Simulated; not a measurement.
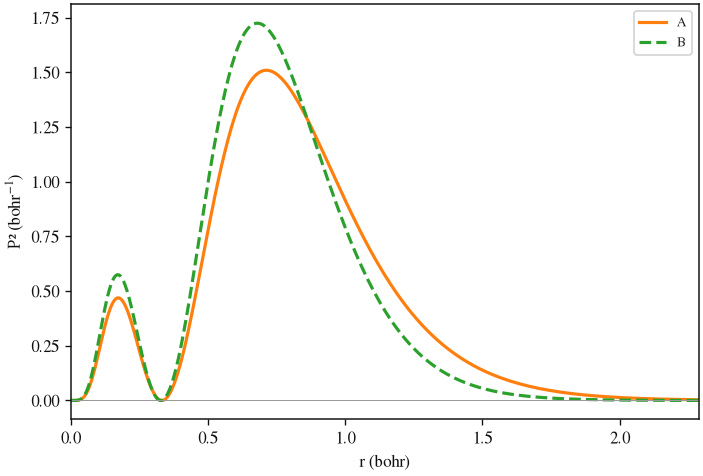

Two charge states of caesium were computed: Cs¹⁴⁺ in [Ar] 3d10 4s1 4p6 4d6 (high spin); Cs⁵⁺ in [Kr] 4d9 5s2 5p3 (high spin). Computed with the in-house radial solver: scalar-relativistic Kohn-Sham, PBE, spin-polarised, spherical densities, finite nucleus.

The plot shows P² of the 4d up orbital in both runs (large components where relativistic).

Q: Which curve belongs to which run?

Answer: A is Cs⁵⁺ in [Kr] 4d9 5s2 5p3 (high spin) (⟨r⟩ = 0.817 bohr, eigenvalue −140.4 eV); B is Cs¹⁴⁺ in [Ar] 3d10 4s1 4p6 4d6 (high spin) (⟨r⟩ = 0.741 bohr, eigenvalue −340.9 eV). Fewer electrons screen less, so the orbital shrinks.

Run times: of two timed runs behind this, the shorter took 0.13 s of wall time and the longer 0.16 s, on one thread (processor not recorded).
